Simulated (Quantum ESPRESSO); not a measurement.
# Pb (Lead): heat capacity C_V against temperature, fitted and tested on a withheld row

System: Pb (Lead), 1 Pb in the cell, space group Fm-3m. Cell as run: a = 3.570, b = 3.570, c = 3.570 Å, angles 60.0, 60.0, 60.0°, 1 atoms. From the study “Pb (Lead): phonons by linear response”.

Method: DFT PBE, scalar-relativistic, plane waves, PseudoDojo norm-conserving pseudopotentials (Quantum ESPRESSO 7.5). Settings shared by all rows: cutoff 68 Ry, 12×12×12 k-mesh, Marzari-Vanderbilt occupations, smearing width 0.02 Ry, 4×4×4 q-mesh, acoustic sum rule “crystal”, DOS mesh 15×15×15. These are harmonic frequencies at zero temperature: anharmonic shifts and linewidths and thermal expansion are left out. Spin-orbit coupling is left out, which can matter for the heavy elements here.

Harmonic thermodynamic functions per atom, summed over the density of states scaled to three modes an atom; melting is ignored.

The table, with one value held back:

```tsv
temperature (K)	heat capacity C_V (J/mol-atom/K)
0	0.00
50	21.78
100	24.09
200	?
300	24.85
400	24.89
500	24.91
600	24.92
700	24.93
800	24.93
900	24.93
1000	24.94
```

Q: Fit the rows given and predict the heat capacity C_V at temperature = 200 K.

**Law.** At high temperature the harmonic heat capacity approaches 3R as C_V = 3R (1 − Θ²/20T² + b/T⁴), a parabola in 1/T², with Θ the second-moment Debye temperature. Only rows above 0.85 × 3R are used. In symbols, C_V = c0 + c1 w + c2 w², w = 10⁴/T², with heat capacity C_V in J/mol-atom/K.

**Fit.** Least squares on 10 rows gives c0 = 24.9453, c1 = -0.87634 and c2 = 0.021254.

```tsv
temperature (K)	w	computed	fit	computed − fit
50	4	21.78	21.780	0.000
100	1	24.09	24.090	0.000
300	0.11111	24.85	24.848	0.002
400	0.0625	24.89	24.891	-0.001
500	0.04	24.91	24.910	0.000
600	0.027778	24.92	24.921	-0.001
700	0.020408	24.93	24.927	0.003
800	0.015625	24.93	24.932	-0.002
900	0.012346	24.93	24.934	-0.004
1000	0.01	24.94	24.937	0.003
```

The intercept, 24.95, stands against 3R = 24.94 J/(mol K). From the linear term, Θ = √(−20 × 10⁴ c1 / c0) = 83.8 K.

**Prediction.** At temperature = 200 K, w = 0.25, so the law predicts 24.728 J/mol-atom/K. The computed value is 24.73 J/mol-atom/K, within one unit of its last digit of the prediction. The row lies between fitted rows, so this is an interpolation. The miss is of the size of the rounding of the printed values.

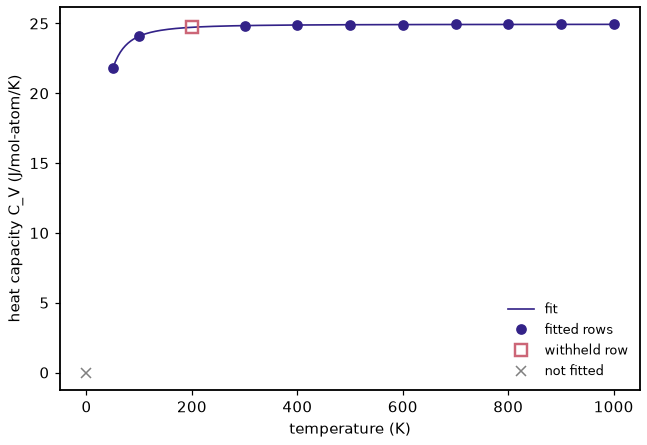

The rows, the fitted law and the withheld row.

Measured cost of this study's runs, whether or not they are used above (PBE, Pb, 1 atom, k-mesh 12×12×12, cutoff 68 Ry), on shared hosts:

| program | run | q-mesh | hardware | wall time |
| --- | --- | --- | --- | --- |
| Quantum ESPRESSO's pw.x | SCF | – | 4 MPI ranks of Arm Neoverse V1 | 7.1 s |
| Quantum ESPRESSO's ph.x | phonons by linear response | 4×4×4 | 4 MPI ranks of Arm Neoverse V1 | 43 min |
| Quantum ESPRESSO's matdyn.x | phonon density of states | 4×4×4 | 1 thread of Arm Neoverse V1 | 0.98 s |

Each time is that of one step. Some steps read the files of earlier runs, which need not all be listed here.

[Host names and launcher messages were left out of these logs when they were recorded.]

[Logs are printed without paths, hosts, clocks, repeated set-up lines and the standing remarks that a program may print on its own settings, such as how far it seeks lower states.]

[Hosts, paths, dates, database ids (printed as entryN), source tags and the programs' standing remarks are cut or masked in the printed files.]
